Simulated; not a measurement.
Molecular dynamics of BSiH$_{5}$O$_{3}$

The run: molecular dynamics of BSiH$_{5}$O$_{3}$, SMILES OB(O)O[SiH3]. Method and program: RKS revPBE-d3bjatm/def2-SVP.

The geometry comes from this level: PBE0-D4/def2-TZVP. Figures and captions count atoms from 1; the log counts them from 0 in places.

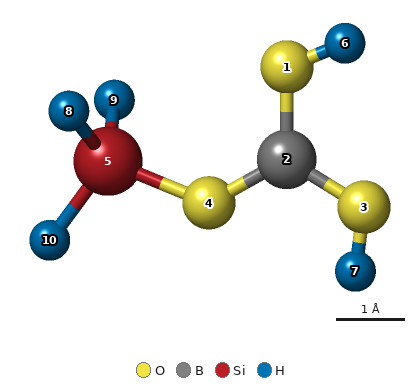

The input geometry (ball-and-stick view, seen at a tilt; atoms are numbered from 1 in the order of the input). Bond lengths as drawn: B–O 1.36 to 1.37 Å, H–O 0.96 Å, H–Si 1.48 Å and O–Si 1.65 Å.

Input file
```yaml
crystal:
  periodic: [false, false, false]
  atoms:
    - {symbol: O, position_ang: [-0.910994, -0.508074, -1.338158]}
    - {symbol: B, position_ang: [0.362294, -0.195710, -0.959682]}
    - {symbol: O, position_ang: [1.376314, -0.262981, -1.872214]}
    - {symbol: O, position_ang: [0.603746, 0.180562, 0.329889]}
    - {symbol: Si, position_ang: [-0.434667, 0.338577, 1.605709]}
    - {symbol: H, position_ang: [-0.969803, -0.758467, -2.262659]}
    - {symbol: H, position_ang: [2.222768, -0.021458, -1.490314]}
    - {symbol: H, position_ang: [-1.472620, 1.358173, 1.313138]}
    - {symbol: H, position_ang: [-1.081120, -0.960103, 1.918867]}
    - {symbol: H, position_ang: [0.387181, 0.778482, 2.758324]}
basis:
  gaussian: {orbitals: def2-SVP}
hamiltonian: {xc: {name: revPBE}, dispersion: d3bjatm}
md: {timestep: 1 fs, n_steps: 20, ensemble: nvt_nose_hoover, temperature: 1000, initial_velocities: maxwell_boltzmann, seed: 333}
```

Run as:
```bash
dft run in.yaml --threads 4 --pin off --events-out ev --progress --plain --max-ram 10444MiB
```

What the program printed
```
Functional definition: revPBE
  name "revPBE"
  cite "Zhang & Yang, Phys. Rev. Lett. 80, 890 (1998) doi:10.1103/PhysRevLett.80.890"
  cite "Perdew, Burke & Ernzerhof, Phys. Rev. Lett. 77, 3865 (1996) doi:10.1103/PhysRevLett.77.3865"
  parameter kappa = 1.245
  parameter beta = 0.06672455060314922
  exchange = pbe_x(kappa = kappa, mu = beta*pi^2/3)
  correlation = pbe_c(beta = beta)
1069 factors; their error is unknown
mean field evaluation 1: about -14759.1060 eV, gradient 7.9e1 eV
mean field evaluation 2: about -14733.4454 eV, gradient 1.4e2 eV
mean field evaluation 4: about -14769.6189 eV, gradient 1.1e1 eV
mean field evaluation 8: about -14769.8300 eV, gradient 6.7e-2 eV
mean field evaluation 16: about -14769.7785 eV, gradient 5.4e-5 eV
mean field -14769.77853345 eV, -542.7793497889 hartree, gradient 5.4e-5 eV, S^2 0.000000; 0 other end points of the search recorded, 0 dependent functions left out
the calculation of the forces begins
reference -14769.77857772 eV, -542.7793514156 hartree; 24, 24 occupied and 75, 75 virtual orbitals, 1069 factors
md step     0: t =     0.00 fs  T =  1000.0 K  F+E_penalty+E_count = -14770.20868862 eV  E_kin = 1.034080 eV  conserved = -14769.17460863 eV  (26 SCF iters)
these checks for a lower state are left out or cut short: starts, cluster_reference, orbital_swaps, neighbouring_geometries, increment
1069 factors; their error is unknown
mean field -14769.70574747 eV, -542.7766749534 hartree, gradient 9.4e-6 eV, S^2 0.000000; 0 other end points of the search recorded, 0 dependent functions left out
[... from here on the field's lines of each further geometry are left out, up to the last ...]
md step     1: t =     1.00 fs  T =   934.5 K  F+E_penalty+E_count = -14770.13478024 eV  E_kin = 0.966358 eV  conserved = -14769.16842431 eV  (29 SCF iters, 3 dispersion substeps)
md step     2: t =     2.00 fs  T =   806.4 K  F+E_penalty+E_count = -14769.99591170 eV  E_kin = 0.833833 eV  conserved = -14769.16209426 eV  (28 SCF iters, 3 dispersion substeps)
md step     3: t =     3.00 fs  T =   697.4 K  F+E_penalty+E_count = -14769.88398342 eV  E_kin = 0.721174 eV  conserved = -14769.16286711 eV  (29 SCF iters, 3 dispersion substeps)
md step     4: t =     4.00 fs  T =   613.0 K  F+E_penalty+E_count = -14769.79695716 eV  E_kin = 0.633842 eV  conserved = -14769.16324914 eV  (29 SCF iters, 3 dispersion substeps)
md step     5: t =     5.00 fs  T =   543.8 K  F+E_penalty+E_count = -14769.72527228 eV  E_kin = 0.562356 eV  conserved = -14769.16316431 eV  (29 SCF iters, 3 dispersion substeps)
md step     6: t =     6.00 fs  T =   491.9 K  F+E_penalty+E_count = -14769.67024769 eV  E_kin = 0.508680 eV  conserved = -14769.16196605 eV  (29 SCF iters, 3 dispersion substeps)
md step     7: t =     7.00 fs  T =   477.6 K  F+E_penalty+E_count = -14769.65307921 eV  E_kin = 0.493902 eV  conserved = -14769.15976792 eV  (29 SCF iters, 3 dispersion substeps)
md step     8: t =     8.00 fs  T =   515.9 K  F+E_penalty+E_count = -14769.69748952 eV  E_kin = 0.533513 eV  conserved = -14769.16481765 eV  (29 SCF iters, 3 dispersion substeps)
md step     9: t =     9.00 fs  T =   545.5 K  F+E_penalty+E_count = -14769.73294601 eV  E_kin = 0.564082 eV  conserved = -14769.17002678 eV  (29 SCF iters, 3 dispersion substeps)
md step    10: t =    10.00 fs  T =   514.5 K  F+E_penalty+E_count = -14769.69474935 eV  E_kin = 0.532023 eV  conserved = -14769.16425912 eV  (28 SCF iters, 3 dispersion substeps)
md step    11: t =    11.00 fs  T =   486.3 K  F+E_penalty+E_count = -14769.66068077 eV  E_kin = 0.502825 eV  conserved = -14769.15978928 eV  (28 SCF iters, 3 dispersion substeps)
md step    12: t =    12.00 fs  T =   522.0 K  F+E_penalty+E_count = -14769.69868208 eV  E_kin = 0.539838 eV  conserved = -14769.16123530 eV  (28 SCF iters, 3 dispersion substeps)
md step    13: t =    13.00 fs  T =   608.3 K  F+E_penalty+E_count = -14769.78995819 eV  E_kin = 0.629071 eV  conserved = -14769.16384854 eV  (29 SCF iters, 3 dispersion substeps)
md step    14: t =    14.00 fs  T =   701.9 K  F+E_penalty+E_count = -14769.88929941 eV  E_kin = 0.725862 eV  conserved = -14769.16711192 eV  (28 SCF iters, 3 dispersion substeps)
md step    15: t =    15.00 fs  T =   764.0 K  F+E_penalty+E_count = -14769.95197753 eV  E_kin = 0.789990 eV  conserved = -14769.16650676 eV  (29 SCF iters, 3 dispersion substeps)
md step    16: t =    16.00 fs  T =   796.6 K  F+E_penalty+E_count = -14769.98383462 eV  E_kin = 0.823761 eV  conserved = -14769.16553184 eV  (28 SCF iters, 3 dispersion substeps)
md step    17: t =    17.00 fs  T =   799.9 K  F+E_penalty+E_count = -14769.99010789 eV  E_kin = 0.827120 eV  conserved = -14769.16944253 eV  (29 SCF iters, 3 dispersion substeps)
md step    18: t =    18.00 fs  T =   737.4 K  F+E_penalty+E_count = -14769.92267342 eV  E_kin = 0.762515 eV  conserved = -14769.16760614 eV  (27 SCF iters, 3 dispersion substeps)
md step    19: t =    19.00 fs  T =   641.1 K  F+E_penalty+E_count = -14769.81428998 eV  E_kin = 0.662973 eV  conserved = -14769.15969521 eV  (29 SCF iters, 3 dispersion substeps)
the calculation of the forces begins
reference -14769.33743680 eV, -542.7631397858 hartree; 24, 24 occupied and 75, 75 virtual orbitals, 1069 factors
1069 factors; their error is unknown
mean field evaluation 192: about -14769.3374 eV, gradient 2.2e-4 eV
mean field -14769.33739215 eV, -542.7631381451 hartree, gradient 8.0e-6 eV, S^2 0.000000; 1 other end points of the search recorded, 0 dependent functions left out
the calculation of the forces begins
reference -14769.33743680 eV, -542.7631397858 hartree; 24, 24 occupied and 75, 75 virtual orbitals, 1069 factors
md step    20: t =    20.00 fs  T =   600.8 K  F+E_penalty+E_count = -14769.77275084 eV  E_kin = 0.621289 eV  conserved = -14769.16072541 eV  (28 SCF iters, 3 dispersion substeps)
```

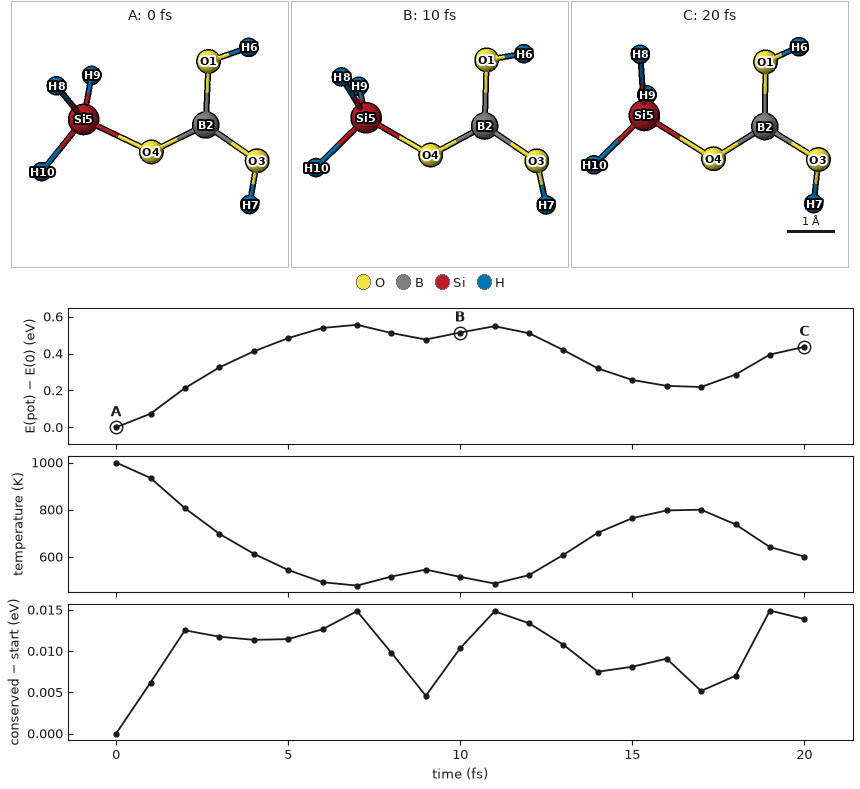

Frames of the molecular dynamics (ball-and-stick, seen at a tilt) above the curves, on which the letters mark them. The trajectory kept here has 21 frames over 20 fs. The temperature starts at 1000 K, ranges from 478 to 1000 K and averages 652 K over the second half. The potential energy ends 0.436 eV above its first value. The conserved quantity stays within 0.015 eV. After an unweighted best fit of the last frame on the first, the root-mean-square displacement is 0.37 Å, and H8 has moved furthest (0.63 Å).

```
Total energy: -14769.77279548 eV, -542.7791389225 hartree
Atom 0 at    -0.929698    -0.447145    -1.269388 Å, force     0.317554     0.257875     2.315534 eV/Å
Atom 1 at     0.388982    -0.194555    -0.918504 Å, force     0.066411    -0.057666    -1.160944 eV/Å
Atom 2 at     1.348026    -0.259386    -1.918885 Å, force     1.795744    -0.251879     0.975176 eV/Å
Atom 3 at     0.769786     0.139397     0.354163 Å, force    -1.391717    -0.030880     1.182494 eV/Å
Atom 4 at    -0.498714     0.320198     1.575347 Å, force    -0.056895     1.607730    -1.697486 eV/Å
Atom 5 at    -1.090409    -0.455967    -2.192525 Å, force    -0.120501    -0.165501    -1.910210 eV/Å
Atom 6 at     2.258179    -0.270922    -1.456163 Å, force    -1.641229     0.213471    -0.980947 eV/Å
Atom 7 at    -1.897597     0.860837     0.856997 Å, force     1.650842    -0.566529     1.024087 eV/Å
Atom 8 at    -0.705837    -0.987680     2.200444 Å, force    -0.157564    -0.509984     0.418331 eV/Å
Atom 9 at     0.130813     1.379288     2.496934 Å, force    -0.462644    -0.496637    -0.166035 eV/Å
Dipole moment:     0.011535    -0.026873     0.038347 e Å
```

Trajectory as extended XYZ (Å, eV, eV/Å), 10 of the 21 frames kept, from step=0 to step=20
```
10
Properties=species:S:1:pos:R:3:forces:R:3 step=0 time_fs=0.0 energy=-14770.20869 temperature=1000.0
O    -0.9110   -0.5081   -1.3382   -0.6129   0.0275   0.5011
B     0.3623   -0.1957   -0.9597    0.0044  -0.0583  -0.2267
O     1.3763   -0.2630   -1.8722   -0.0945  -0.2095  -0.7437
O     0.6037    0.1806    0.3299    0.9233   0.1036  -0.1971
Si   -0.4347    0.3386    1.6057   -0.5198   0.0715   0.6096
H    -0.9698   -0.7585   -2.2627   -0.0007  -0.1643  -0.6307
H     2.2228   -0.0215   -1.4903    0.5718   0.1767   0.3098
H    -1.4726    1.3582    1.3131   -0.2663   0.2513  -0.0318
H    -1.0811   -0.9601    1.9189   -0.1725  -0.3041   0.1132
H     0.3872    0.7785    2.7583    0.1674   0.1057   0.2964
10
Properties=species:S:1:pos:R:3:forces:R:3 step=2 time_fs=2.0 energy=-14769.99591 temperature=806.4
O    -0.9234   -0.5063   -1.3312    0.1946   0.4630   1.8077
B     0.3670   -0.1937   -0.9579   -0.2056   0.0733   0.5378
O     1.3718   -0.2606   -1.8670    1.8909   0.0963  -0.5710
O     0.6104    0.1812    0.3478    1.1895  -0.2193  -1.2843
Si   -0.4328    0.3286    1.5869   -1.3997   2.2622   1.5294
H    -0.9338   -0.6919   -2.2496   -0.2213  -0.4936  -2.0243
H     2.3100   -0.0648   -1.5615   -1.6418  -0.2127  -0.1352
H    -1.5661    1.3997    1.2966    0.7767  -0.8166   0.1173
H    -1.0241   -0.9128    2.0136   -0.5526  -1.1396   0.1659
H     0.3619    0.8467    2.7657   -0.0306  -0.0131  -0.1433
10
Properties=species:S:1:pos:R:3:forces:R:3 step=4 time_fs=4.0 energy=-14769.79696 temperature=613.0
O    -0.9354   -0.5036   -1.3206    0.7411   0.1317  -0.8749
B     0.3711   -0.1916   -0.9543   -0.3478   0.0631   0.8245
O     1.3715   -0.2580   -1.8633    1.8117  -0.0520  -0.9217
O     0.6198    0.1813    0.3627    1.4175  -0.4672  -2.0733
Si   -0.4329    0.3216    1.5702   -2.1479   2.8094   2.6460
H    -0.9060   -0.6421   -2.3015   -0.3041  -0.0443   0.6792
H     2.3399   -0.1150   -1.6360   -1.7655  -0.0781   0.1490
H    -1.6315    1.4115    1.2841    1.1939  -1.2444   0.1047
H    -0.9869   -0.9065    2.1141   -0.4343  -0.9703  -0.0405
H     0.3357    0.9144    2.7679   -0.1647  -0.1478  -0.4930
10
Properties=species:S:1:pos:R:3:forces:R:3 step=7 time_fs=7.0 energy=-14769.65308 temperature=477.6
O    -0.9496   -0.4987   -1.3092    1.4373   0.3348  -1.7017
B     0.3748   -0.1880   -0.9437   -0.2757  -0.0970   0.5291
O     1.3766   -0.2546   -1.8623   -2.2980  -0.4316  -1.4195
O     0.6405    0.1792    0.3755    1.4079  -0.6440  -2.4024
Si   -0.4387    0.3179    1.5523   -2.6352   1.6437   3.8786
H    -0.8878   -0.5715   -2.3208   -0.4608  -0.0870   1.5899
H     2.2960   -0.1907   -1.7286    1.8723   0.3484   0.9368
H    -1.6457    1.3412    1.2714    0.9440  -1.0704  -0.0875
H    -0.9565   -0.9544    2.2547    0.1229   0.2280  -0.7788
H     0.2849    1.0047    2.7352   -0.1146  -0.2247  -0.5445
10
Properties=species:S:1:pos:R:3:forces:R:3 step=9 time_fs=9.0 energy=-14769.73295 temperature=545.5
O    -0.9550   -0.4946   -1.3064    1.5553   0.6091   0.9184
B     0.3761   -0.1859   -0.9341   -0.0893  -0.2059   0.2430
O     1.3753   -0.2535   -1.8656   -1.1592  -0.3041  -1.1321
O     0.6585    0.1760    0.3769    1.0503  -0.6236  -1.9600
Si   -0.4470    0.3185    1.5468   -1.7739   0.3669   3.8451
H    -0.8966   -0.5277   -2.2625   -0.4007  -0.2914  -1.0102
H     2.3230   -0.2275   -1.7512    0.4473   0.2392   0.7701
H    -1.6090    1.2424    1.2596    0.0086  -0.3414  -0.3702
H    -0.9337   -0.9828    2.3157    0.2959   0.6698  -1.0550
H     0.2452    1.0546    2.6876    0.0657  -0.1185  -0.2492
10
Properties=species:S:1:pos:R:3:forces:R:3 step=11 time_fs=11.0 energy=-14769.66068 temperature=486.3
O    -0.9567   -0.4890   -1.3017    1.5071   0.6390   2.1387
B     0.3770   -0.1846   -0.9237    0.0985  -0.3141  -0.2374
O     1.3713   -0.2532   -1.8717    0.9151  -0.2805  -0.7995
O     0.6791    0.1713    0.3737    0.5145  -0.5166  -1.1262
Si   -0.4577    0.3196    1.5466    0.0262  -1.0344   3.2945
H    -0.9208   -0.4945   -2.2398   -0.3229  -0.2810  -2.1103
H     2.3661   -0.2548   -1.7443   -1.7958   0.2292   0.5052
H    -1.5738    1.1316    1.2332   -1.5112   0.7482  -0.8071
H    -0.9000   -0.9865    2.3371    0.2951   0.6986  -1.0308
H     0.2081    1.1003    2.6307    0.2733   0.1116   0.1728
10
Properties=species:S:1:pos:R:3:forces:R:3 step=13 time_fs=13.0 energy=-14769.78996 temperature=608.3
O    -0.9548   -0.4819   -1.2925    1.2584   0.5827  -0.5531
B     0.3782   -0.1845   -0.9141    0.2348  -0.4033  -0.9897
O     1.3691   -0.2535   -1.8798    0.3630  -0.2821  -0.6034
O     0.7009    0.1653    0.3677   -0.0290  -0.3648  -0.1655
Si   -0.4684    0.3194    1.5508    1.1249  -1.1812   2.2343
H    -0.9572   -0.4719   -2.2859   -0.1583  -0.2263   0.8146
H     2.3474   -0.2732   -1.7176   -1.2953   0.2528   0.4706
H    -1.5938    1.0473    1.1765   -1.9940   1.0146  -0.9589
H    -0.8552   -0.9644    2.3198    0.1551   0.2994  -0.6913
H     0.1811    1.1503    2.5801    0.3406   0.3083   0.4424
10
Properties=species:S:1:pos:R:3:forces:R:3 step=16 time_fs=16.0 energy=-14769.98384 temperature=796.6
O    -0.9466   -0.4687   -1.2815    0.6558   0.4750  -1.0986
B     0.3817   -0.1869   -0.9071    0.2405  -0.3929  -1.7675
O     1.3651   -0.2552   -1.8948   -2.4213  -0.1894  -0.7856
O     0.7331    0.1547    0.3586   -0.7099  -0.1582   0.9333
Si   -0.4820    0.3170    1.5621    0.2743   1.3752  -0.3207
H    -1.0193   -0.4542   -2.2886    0.1865  -0.1948   1.5679
H     2.2649   -0.2837   -1.6380    1.7074   0.1760   0.9011
H    -1.7428    0.9791    1.0324    0.2681  -0.2261   0.0507
H    -0.7802   -0.9212    2.2527   -0.2101  -0.9830   0.2815
H     0.1620    1.2460    2.5337    0.0086   0.1182   0.2379
10
Properties=species:S:1:pos:R:3:forces:R:3 step=18 time_fs=18.0 energy=-14769.92267 temperature=737.4
O    -0.9389   -0.4584   -1.2773    0.6156   0.3616   1.6970
B     0.3851   -0.1903   -0.9099    0.1320  -0.2620  -1.6357
O     1.3567   -0.2570   -1.9069    0.0095  -0.2525   0.0702
O     0.7527    0.1472    0.3549   -1.0869  -0.0734   1.2321
Si   -0.4903    0.3171    1.5697   -0.0333   2.3085  -1.4407
H    -1.0543   -0.4519   -2.2193   -0.0276  -0.1621  -1.2423
H     2.2667   -0.2815   -1.5474   -0.3491   0.2261   0.0167
H    -1.8446    0.9309    0.9318    1.3241  -0.5956   0.6976
H    -0.7377   -0.9307    2.2151   -0.2915  -1.3175   0.6395
H     0.1519    1.3170    2.5158   -0.2929  -0.2331  -0.0343
10
Properties=species:S:1:pos:R:3:forces:R:3 step=20 time_fs=20.0 energy=-14769.77275 temperature=600.8
O    -0.9297   -0.4471   -1.2694    0.3176   0.2579   2.3155
B     0.3890   -0.1946   -0.9185    0.0664  -0.0577  -1.1609
O     1.3480   -0.2594   -1.9189    1.7957  -0.2519   0.9752
O     0.7698    0.1394    0.3542   -1.3917  -0.0309   1.1825
Si   -0.4987    0.3202    1.5753   -0.0569   1.6077  -1.6975
H    -1.0904   -0.4560   -2.1925   -0.1205  -0.1655  -1.9102
H     2.2582   -0.2709   -1.4562   -1.6412   0.2135  -0.9809
H    -1.8976    0.8608    0.8570    1.6508  -0.5665   1.0241
H    -0.7058   -0.9877    2.2004   -0.1576  -0.5100   0.4183
H     0.1308    1.3793    2.4969   -0.4626  -0.4966  -0.1660
```

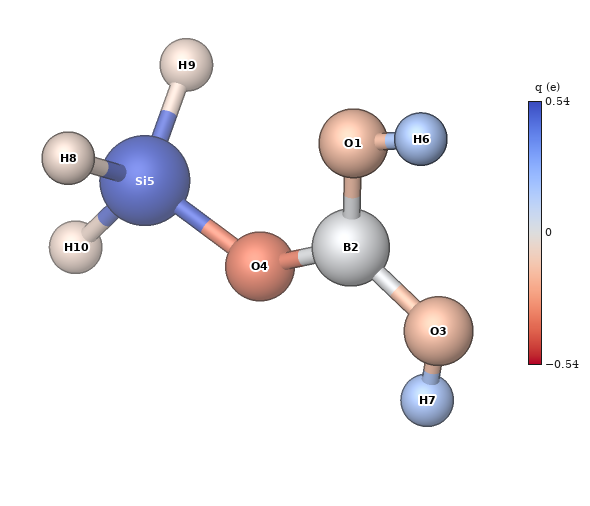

Mulliken charges, as the colour of each atom (ball-and-stick view, seen at a tilt; atoms are numbered from 1 in the order of the input). By element: O −0.35 to −0.15, B +0.01, Si +0.51 and H −0.08 to +0.19 e.

Results in brief

```json
{"quantity": "outcome", "value": "finished"}
{"quantity": "mean temperature over the second half", "value": "652 K"}
{"quantity": "trajectory", "value": "20 steps, 20 fs"}
{"quantity": "ensemble", "value": "nvt_nose_hoover"}
{"quantity": "temperature in the input", "value": "1000 K"}
{"quantity": "time step", "value": "1 fs"}
{"quantity": "potential energy (last step)", "value": "−14769.7728 eV"}
{"quantity": "mean-field energy (last step)", "value": "−14769.3374 eV"}
{"quantity": "dispersion energy (last step)", "value": "−0.4354 eV"}
{"quantity": "SCF solution under orbital rotations (last step)", "value": "stable"}
{"quantity": "largest force (length of the vector) (last step)", "value": "2.351 eV/Å"}
{"quantity": "dipole moment (last step)", "value": "0.23 D"}
{"quantity": "hardware", "value": "4 threads of Arm Neoverse V1, 23 GiB of memory available, shared host"}
{"quantity": "wall time", "value": "19 s (CPU time 70 s)"}
{"quantity": "peak memory", "value": "0.42 GiB"}
```

Notes

So short a trajectory is not equilibrated. The mean temperature stays far from the 1000 K of the thermostat over the second half: the run isn't equilibrated.
